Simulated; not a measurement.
Consider LuCuS2, space group P3m1.

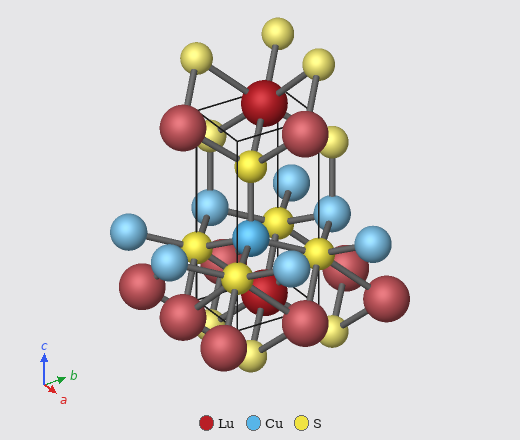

The structure (lutetium red, copper blue, sulfur yellow). Some periodic images of atoms are drawn too.

```
Lu Cu S
1.0
     3.76028    0.00000    0.00000
    -1.88014    3.25650    0.00000
     0.00000    0.00000    5.93014
Lu Cu S
1 1 2
Direct
  0.33333 0.66667 0.00602
  0.66667 0.33333 0.39162
  0.66667 0.33333 0.76939
  0.00000 0.00000 0.27597
```

Method: DFT PBEsol, scalar-relativistic, plane waves, PAW. Run with cutoff 420 eV, 9×9×6 k-mesh, Gaussian occupations, smearing width 0.01 eV, band mesh 12×12×8, V/V0 0.97. Semilocal functionals usually give gaps that are too small, and light masses that are too light along with them. Spin–orbit coupling is left out, which can shift and split bands of the heavier elements.

**Question.** Give the electronic bands at this level of theory.

The 56 valence electrons fill 28 bands exactly, which allows a gap. On this path the gap is indirect, 1.10 eV, with the valence top at Γ and the conduction bottom at L. The least direct gap is 1.88 eV.

Electronic bands along the path, in eV, zero at the Fermi level of the run; v1 is the highest filled band, c1 the lowest empty one:

```csv
point,v4,v3,v2,v1,c1,c2,c3,c4
Γ,-2.80,-0.77,-0.57,-0.57,1.31,2.01,2.01,2.09
M,-3.00,-2.68,-2.56,-2.14,0.77,3.72,4.17,4.46
K,-2.98,-2.74,-2.42,-2.07,2.33,3.12,3.13,4.15
Γ,-2.80,-0.77,-0.57,-0.57,1.31,2.01,2.01,2.09
A,-2.43,-1.96,-1.12,-1.12,1.34,1.84,1.84,3.42
L,-3.07,-2.89,-1.58,-1.44,0.54,2.85,3.57,4.17
H,-2.98,-2.51,-2.28,-2.11,2.05,2.86,3.03,4.70
A,-2.43,-1.96,-1.12,-1.12,1.34,1.84,1.84,3.42
jump to L,-3.07,-2.89,-1.58,-1.44,0.54,2.85,3.57,4.17
M,-3.00,-2.68,-2.56,-2.14,0.77,3.72,4.17,4.46
jump to H,-2.98,-2.51,-2.28,-2.11,2.05,2.86,3.03,4.70
K,-2.98,-2.74,-2.42,-2.07,2.33,3.12,3.13,4.15
```

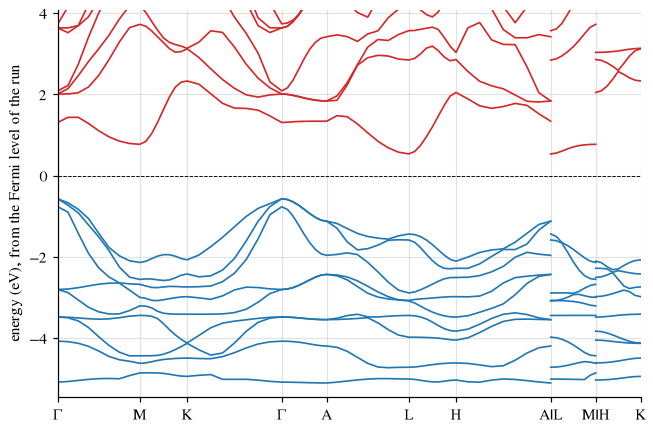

Electronic bands along the path; lines of filled and empty bands in two colours.

Wall times in the study that this comes from, which may hold more runs than are used here (PBEsol, LuCuS2, 4 atoms, cutoff 420 eV), all on 4 threads of Arm Neoverse V2, shared host:

| run | k-mesh | dense mesh | runs | wall time |
| --- | --- | --- | --- | --- |
| SCF | 6×6×4 | – | 1 | 2.6 s |
| cell relaxation | 9×9×6 | – | 8 | 11 to 36 s each |
| SCF, dense-mesh levels and bands, from a saved state | 9×9×6 | 12×12×8 | 3 | 11 to 12 s each |
| SCF and states at listed k-points, from a saved state | 9×9×6 | – | 6 | 7.6 to 14 s each |
| SCF, dense-mesh levels and bands, from a saved state | 9×9×6 | 18×18×8 | 3 | 15 to 16 s each |

[Launcher and loader lines and one remark on files are left out of these logs.]

[Logs are printed without paths, hosts, clocks, repeated set-up lines and the standing remarks that a program may print on its own settings, such as how far it seeks lower states.]

[Hosts, paths, dates, database ids (printed as entryN), source tags and the programs' standing remarks are cut or masked in the printed files.]
